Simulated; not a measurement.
**C6H3ClHf: single points with varied inputs**

Aim: run C6H3ClHf under a spread of inputs, and see what each costs and gives.

The runs use an electronic-structure code, Gaussian basis; the settings change from run to run.

2 further runs of the same task are left out: 2 for a known fault of the program. Runs told in other sessions of the task aren't counted.

## Step 1: The relaxed structure

The geometry comes from an earlier relaxation with PBE0-D4 in a triple-zeta def2 set; it is a stationary point, not always the lowest conformer. Hf takes a core potential in def2 sets; no spin-orbit term is included.

11 atoms, charge 0, spin multiplicity 1.

Atoms are counted from 1 here; the program's logs count them from 0.

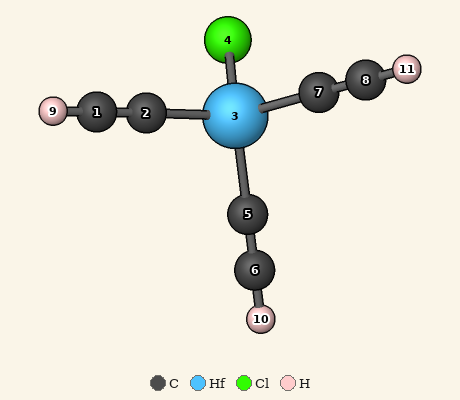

The geometry (carbon dark grey, hafnium blue, chlorine green, hydrogen pink); atoms are numbered from 1 in the order of the file.

## Step 2: PBEsol/ANO-RCC-VTZP

This run has D3(BJ) dispersion.

Contents of in.yaml:

```yaml
crystal:
  periodic: [false, false, false]
  atoms:
    - {symbol: C, position_ang: [2.759827, -0.892624, -1.347522]}
    - {symbol: C, position_ang: [1.841817, -0.314723, -0.798938]}
    - {symbol: Hf, position_ang: [0.191062, 0.687549, 0.174782]}
    - {symbol: Cl, position_ang: [0.795126, 2.866721, 0.729503]}
    - {symbol: C, position_ang: [-0.340622, -0.411439, 1.960017]}
    - {symbol: C, position_ang: [-0.642800, -1.042906, 2.953791]}
    - {symbol: C, position_ang: [-1.505658, 0.707687, -1.166231]}
    - {symbol: C, position_ang: [-2.459286, 0.702163, -1.920032]}
    - {symbol: H, position_ang: [3.565527, -1.400777, -1.829344]}
    - {symbol: H, position_ang: [-0.908304, -1.598121, 3.826005]}
    - {symbol: H, position_ang: [-3.296698, 0.696461, -2.582022]}
basis:
  gaussian: {orbitals: ANO-RCC-VTZP}
hamiltonian: {xc: {name: PBEsol}, dispersion: d3bj}
```

Launch:

```console
$ dft run in.yaml --threads 4 --pin off --events-out ev --progress --plain --max-ram 11315MiB
```

The program printed:

```text
Functional definition: PBEsol
  name "PBEsol"
  cite "Perdew et al., Phys. Rev. Lett. 100, 136406 (2008) doi:10.1103/PhysRevLett.100.136406"
  cite "Perdew, Burke & Ernzerhof, Phys. Rev. Lett. 77, 3865 (1996) doi:10.1103/PhysRevLett.77.3865"
  parent pbesol
  exchange = pbesol_x
  correlation = pbesol_c
2679 factors; their error is unknown
mean field evaluation 1: about -428972.5529 eV, gradient 1.2e2 eV
mean field evaluation 2: about -428647.1119 eV, gradient 4.3e2 eV
mean field evaluation 4: about -428974.7431 eV, gradient 9.2e1 eV
mean field evaluation 8: about -428996.1771 eV, gradient 1.0e0 eV
mean field evaluation 16: about -428996.1227 eV, gradient 1.1e-2 eV
mean field -428996.12267420 eV, -15765.3167242609 hartree, gradient 6.4e-5 eV, S^2 0.000000; 0 other end points of the search recorded, 0 dependent functions left out
reference -428996.12274554 eV, -15765.3167268828 hartree; 64, 64 occupied and 296, 296 virtual orbitals, 2679 factors
Total energy: -428996.27959907 eV, -15765.3224911436 hartree
Relativity: scalar
```

Wall time 6 s (4 threads of AMD EPYC 9R45, shared host); peak memory 1.4 GiB.

## Step 3: B2GP-PLYP/def2-mTZVPP

Edit in.yaml of step 2 so:

```diff
@@ -15,3 +15,4 @@
 basis:
-  gaussian: {orbitals: ANO-RCC-VTZP}
-hamiltonian: {xc: {name: PBEsol}, dispersion: d3bj}
+  gaussian: {orbitals: def2-mTZVPP}
+hamiltonian: {xc: {name: B2GP-PLYP}}
+output: {forces: true}
```

Launched as before.

The program printed:

```text
Functional definition: B2GP-PLYP
  name "B2GP-PLYP"
  cite "Karton, Tarnopolsky, Lamère, Schatz & Martin, J. Phys. Chem. A 112, 12868 (2008) doi:10.1021/jp801805p"
  cite "Becke, Phys. Rev. A 38, 3098 (1988) doi:10.1103/PhysRevA.38.3098"
  cite "Lee, Yang & Parr, Phys. Rev. B 37, 785 (1988) doi:10.1103/PhysRevB.37.785"
  parameter a = 0.65
  parameter c = 0.36
  exchange = (1 - a)*b88_x + a*exact_x
  correlation = (1 - c)*lyp_c + c*(mp2_os + mp2_ss)
1841 factors; integrals over basis functions are off by at most 8.1e-4 eV
mean field evaluation 1: about -20059.2976 eV, gradient 6.1e1 eV
mean field evaluation 2: about -20059.5718 eV, gradient 6.1e1 eV
mean field evaluation 4: about -20068.6127 eV, gradient 9.2e0 eV
mean field evaluation 8: about -20068.8579 eV, gradient 1.3e0 eV
mean field evaluation 16: about -20068.8617 eV, gradient 2.4e-4 eV
mean field -20068.86174479 eV, -737.5170659579 hartree, gradient 1.5e-6 eV, S^2 0.000000; 0 other end points of the search recorded, 0 dependent functions left out
11 core orbitals not correlated: weight in the atoms' cores, before any rotation towards them, 1.000 or more for the frozen orbitals, at most 0.000 for the correlated occupied ones
reference -20068.86190431 eV, -737.5170718203 hartree; 23, 23 occupied and 158, 158 virtual orbitals, 1841 factors
second order -37.66785180 eV of doubles, -0.00000000 eV of singles
the calculation of the forces begins
Total energy: -20082.42233096 eV, -738.0154083081 hartree
Atom 0 at     2.759827    -0.892624    -1.347522 Å, force     0.622477    -0.396780    -0.373762 eV/Å
Atom 1 at     1.841817    -0.314723    -0.798938 Å, force    -0.328946     0.205450     0.195888 eV/Å
Atom 2 at     0.191062     0.687549     0.174782 Å, force    -0.059825    -0.214408    -0.054673 eV/Å
Atom 3 at     0.795126     2.866721     0.729503 Å, force     0.121273     0.436212     0.111054 eV/Å
Atom 4 at    -0.340622    -0.411439     1.960017 Å, force     0.107788     0.224489    -0.355994 eV/Å
Atom 5 at    -0.642800    -1.042906     2.953791 Å, force    -0.206447    -0.433239     0.674023 eV/Å
Atom 6 at    -1.505658     0.707687    -1.166231 Å, force     0.340974     0.000287     0.269264 eV/Å
Atom 7 at    -2.459286     0.702163    -1.920032 Å, force    -0.648993    -0.008000    -0.513180 eV/Å
Atom 8 at     3.565527    -1.400777    -1.829344 Å, force    -0.137973     0.088105     0.082877 eV/Å
Atom 9 at    -0.908304    -1.598121     3.826005 Å, force     0.045758     0.096047    -0.149257 eV/Å
Atom 10 at    -3.296698     0.696461    -2.582022 Å, force     0.143914     0.001836     0.113761 eV/Å
Dipole moment:    -0.098615    -0.355475    -0.090370 e Å
```

It took 5.5 s on 4 threads of AMD EPYC 9R45, shared host.

Largest force 0.827 eV/Å, dipole 1.82 D.

## Step 4: B97/x2c-TZVPPall

Options: multiplicity 3.

Edit in.yaml of step 3 so:

```diff
@@ -15,4 +15,5 @@
 basis:
-  gaussian: {orbitals: def2-mTZVPP}
-hamiltonian: {xc: {name: B2GP-PLYP}}
+  gaussian: {orbitals: x2c-TZVPPall}
+magnetization: {spin_polarized: true, initial_magnetization: 2}
+hamiltonian: {xc: {name: B97}}
 output: {forces: true}
```

The command is unchanged.

The program printed:

```text
Functional definition: B97
  name "B97"
  cite "Becke, J. Chem. Phys. 107, 8554 (1997) doi:10.1063/1.475007"
  parameter cx = 0.1943
  parameter cx0 = 0.8094
  parameter cx1 = 0.5073
  parameter cx2 = 0.7481
  parameter css0 = 0.1737
  parameter css1 = 2.3487
  parameter css2 = -2.4868
  parameter cos0 = 0.9454
  parameter cos1 = 0.7471
  parameter cos2 = -4.5961
  exchange = spin_sum(e_x_unif_s*poly(b97_u_x, cx0, cx1, cx2)) + cx*exact_x
  correlation = spin_sum(e_c_pw_same_spin*poly(b97_u_same, css0, css1, css2))
      + integral(e_c_pw_opposite_spin*poly(b97_u_opposite, cos0, cos1, cos2))
2490 factors; their error is unknown
mean field evaluation 1: about -429161.2124 eV, gradient 6.8e1 eV
mean field evaluation 2: about -428888.9078 eV, gradient 2.3e2 eV
mean field evaluation 4: about -429171.8763 eV, gradient 4.9e1 eV
mean field evaluation 8: about -429184.9473 eV, gradient 1.5e1 eV
mean field evaluation 16: about -429187.1180 eV, gradient 3.3e-1 eV
mean field evaluation 32: about -429187.5074 eV, gradient 8.4e-2 eV
mean field evaluation 64: about -429186.6645 eV, gradient 9.3e0 eV
mean field evaluation 96: about -429187.5075 eV, gradient 4.2e-2 eV
mean field evaluation 128: about -429184.6205 eV, gradient 1.5e1 eV
mean field evaluation 160: about -429187.1785 eV, gradient 1.7e0 eV
mean field -429187.50786295 eV, -15772.3500002218 hartree, gradient 2.8e-6 eV, S^2 2.007554; 20 other end points of the search recorded, 0 dependent functions left out
the calculation of the forces begins
reference -429187.50790593 eV, -15772.3500018016 hartree; 65, 63 occupied and 302, 304 virtual orbitals, 2490 factors
Total energy: -429187.50790593 eV, -15772.3500018016 hartree
Relativity: scalar
Atom 0 at     2.759827    -0.892624    -1.347522 Å, force     0.991825    -0.595357    -0.642067 eV/Å
Atom 1 at     1.841817    -0.314723    -0.798938 Å, force    -0.796162     0.202918     0.678613 eV/Å
Atom 2 at     0.191062     0.687549     0.174782 Å, force     0.161771     0.470664    -0.144225 eV/Å
Atom 3 at     0.795126     2.866721     0.729503 Å, force     0.055799     0.237609     0.151708 eV/Å
Atom 4 at    -0.340622    -0.411439     1.960017 Å, force     1.391433     2.845130    -4.767460 eV/Å
Atom 5 at    -0.642800    -1.042906     2.953791 Å, force    -1.447819    -3.025905     4.764282 eV/Å
Atom 6 at    -1.505658     0.707687    -1.166231 Å, force     0.625392    -0.231339     0.838846 eV/Å
Atom 7 at    -2.459286     0.702163    -1.920032 Å, force    -1.008833     0.015076    -0.864796 eV/Å
Atom 8 at     3.565527    -1.400777    -1.829344 Å, force    -0.017959     0.037773     0.008305 eV/Å
Atom 9 at    -0.908304    -1.598121     3.826005 Å, force     0.010749     0.021532    -0.037132 eV/Å
Atom 10 at    -3.296698     0.696461    -2.582022 Å, force     0.033803     0.021900     0.013926 eV/Å
Dipole moment:    -0.212831    -0.619447     0.211216 e Å
```

Run time: 5 min. Hardware: 4 threads of AMD EPYC 9R45, shared host; peak memory 4.8 GiB.

Largest force 5.827 eV/Å, dipole 3.31 D, ⟨S²⟩ 2.008.

## Step 5: r2SCAN/def2-SVP

Edit in.yaml of step 4 so:

```diff
@@ -15,5 +15,4 @@
 basis:
-  gaussian: {orbitals: x2c-TZVPPall}
-magnetization: {spin_polarized: true, initial_magnetization: 2}
-hamiltonian: {xc: {name: B97}}
+  gaussian: {orbitals: def2-SVP}
+hamiltonian: {xc: {name: r2SCAN}}
 output: {forces: true}
```

Launched as before.

The program printed:

```text
Functional definition: r2SCAN
  name "r2SCAN"
  cite "Furness, Kaplan, Ning, Perdew & Sun, J. Phys. Chem. Lett. 11, 8208 (2020) doi:10.1021/acs.jpclett.0c02405"
  cite "Furness, Kaplan, Ning, Perdew & Sun, J. Phys. Chem. Lett. 11, 9248 (2020) doi:10.1021/acs.jpclett.0c03077"
  parent r2scan
  parameter k0 = 0.174
  parameter k1 = 0.065
  parameter a1 = 4.9479
  exchange = r2scan_x(k0 = k0, k1 = k1, a1 = a1)
  correlation = r2scan_c
1631 factors; their error is unknown
mean field evaluation 1: about -20070.0424 eV, gradient 7.0e1 eV
mean field evaluation 2: about -19969.7218 eV, gradient 2.1e2 eV
mean field evaluation 4: about -20079.0555 eV, gradient 4.6e1 eV
mean field evaluation 8: about -20084.6301 eV, gradient 1.3e-1 eV
mean field evaluation 16: about -20084.5451 eV, gradient 1.1e-3 eV
mean field -20084.54512796 eV, -738.0934196590 hartree, gradient 2.5e-5 eV, S^2 0.000000; 0 other end points of the search recorded, 0 dependent functions left out
the calculation of the forces begins
reference -20084.54515125 eV, -738.0934205147 hartree; 34, 34 occupied and 115, 115 virtual orbitals, 1631 factors
Total energy: -20084.54515125 eV, -738.0934205147 hartree
Atom 0 at     2.759827    -0.892624    -1.347522 Å, force     0.945577    -0.587995    -0.562513 eV/Å
Atom 1 at     1.841817    -0.314723    -0.798938 Å, force    -1.145194     0.704554     0.678450 eV/Å
Atom 2 at     0.191062     0.687549     0.174782 Å, force    -0.039709    -0.143109    -0.036736 eV/Å
Atom 3 at     0.795126     2.866721     0.729503 Å, force     0.084584     0.303631     0.077330 eV/Å
Atom 4 at    -0.340622    -0.411439     1.960017 Å, force     0.371488     0.771410    -1.239542 eV/Å
Atom 5 at    -0.642800    -1.042906     2.953791 Å, force    -0.308976    -0.643482     1.023574 eV/Å
Atom 6 at    -1.505658     0.707687    -1.166231 Å, force     1.181841    -0.007328     0.934184 eV/Å
Atom 7 at    -2.459286     0.702163    -1.920032 Å, force    -0.978947     0.000231    -0.773822 eV/Å
Atom 8 at     3.565527    -1.400777    -1.829344 Å, force     0.297373    -0.188676    -0.178246 eV/Å
Atom 9 at    -0.908304    -1.598121     3.826005 Å, force    -0.098402    -0.206155     0.322134 eV/Å
Atom 10 at    -3.296698     0.696461    -2.582022 Å, force    -0.309637    -0.003080    -0.244814 eV/Å
Dipole moment:    -0.107197    -0.386391    -0.098233 e Å
```

Wall time 1.6 s (4 threads of AMD EPYC 9R45, shared host).

Largest force 1.506 eV/Å, dipole 1.98 D.

## Step 6: r2SCAN50/def2-TZVPD

This run has D3(BJ) with three-body dispersion.

Edit in.yaml of step 5 so:

```diff
@@ -15,4 +15,4 @@
 basis:
-  gaussian: {orbitals: def2-SVP}
-hamiltonian: {xc: {name: r2SCAN}}
+  gaussian: {orbitals: def2-TZVPD}
+hamiltonian: {xc: {name: r2SCAN50}, dispersion: d3bjatm}
 output: {forces: true}
```

The command is unchanged.

The program printed:

```text
Functional definition: r2SCAN50
  name "r2SCAN50"
  cite "Bursch, Neugebauer, Ehlert & Grimme, J. Chem. Phys. 156, 134105 (2022) doi:10.1063/5.0086040"
  cite "Furness, Kaplan, Ning, Perdew & Sun, J. Phys. Chem. Lett. 11, 8208 (2020) doi:10.1021/acs.jpclett.0c02405"
  cite "Furness, Kaplan, Ning, Perdew & Sun, J. Phys. Chem. Lett. 11, 9248 (2020) doi:10.1021/acs.jpclett.0c03077"
  parent r2scan
  parameter a = 0.5
  parameter k0 = 0.174
  parameter k1 = 0.065
  parameter a1 = 4.9479
  exchange = (1 - a)*r2scan_x(k0 = k0, k1 = k1, a1 = a1) + a*exact_x
  correlation = r2scan_c
2337 factors; their error is unknown
mean field evaluation 1: about -20081.7207 eV, gradient 6.5e1 eV
mean field evaluation 2: about -20078.0175 eV, gradient 7.4e1 eV
mean field evaluation 4: about -20091.6802 eV, gradient 9.6e0 eV
mean field evaluation 8: about -20091.9017 eV, gradient 2.9e-1 eV
mean field evaluation 16: about -20092.0296 eV, gradient 1.3e-3 eV
mean field -20092.02958966 eV, -738.3684685532 hartree, gradient 3.9e-5 eV, S^2 0.000000; 0 other end points of the search recorded, 0 dependent functions left out
the calculation of the forces begins
reference -20092.02960626 eV, -738.3684691633 hartree; 34, 34 occupied and 304, 304 virtual orbitals, 2337 factors
Total energy: -20092.15981583 eV, -738.3732542766 hartree
Atom 0 at     2.759827    -0.892624    -1.347522 Å, force    -0.720460     0.452630     0.430150 eV/Å
Atom 1 at     1.841817    -0.314723    -0.798938 Å, force     0.954419    -0.598552    -0.569545 eV/Å
Atom 2 at     0.191062     0.687549     0.174782 Å, force     0.019031     0.068480     0.017129 eV/Å
Atom 3 at     0.795126     2.866721     0.729503 Å, force    -0.025332    -0.092753    -0.023587 eV/Å
Atom 4 at    -0.340622    -0.411439     1.960017 Å, force    -0.313830    -0.654196     1.033154 eV/Å
Atom 5 at    -0.642800    -1.042906     2.953791 Å, force     0.236910     0.494404    -0.779887 eV/Å
Atom 6 at    -1.505658     0.707687    -1.166231 Å, force    -0.990637    -0.003965    -0.782583 eV/Å
Atom 7 at    -2.459286     0.702163    -1.920032 Å, force     0.747986     0.003318     0.591031 eV/Å
Atom 8 at     3.565527    -1.400777    -1.829344 Å, force    -0.247526     0.156917     0.148300 eV/Å
Atom 9 at    -0.908304    -1.598121     3.826005 Å, force     0.081787     0.171294    -0.267830 eV/Å
Atom 10 at    -3.296698     0.696461    -2.582022 Å, force     0.257653     0.002423     0.203668 eV/Å
Dipole moment:    -0.100076    -0.361019    -0.091811 e Å
```

Wall time 7.5 s (4 threads of AMD EPYC 9R45, shared host); peak memory 1.7 GiB.

Largest force 1.262 eV/Å, dipole 1.85 D.

(Continued in part 2 of 2.)
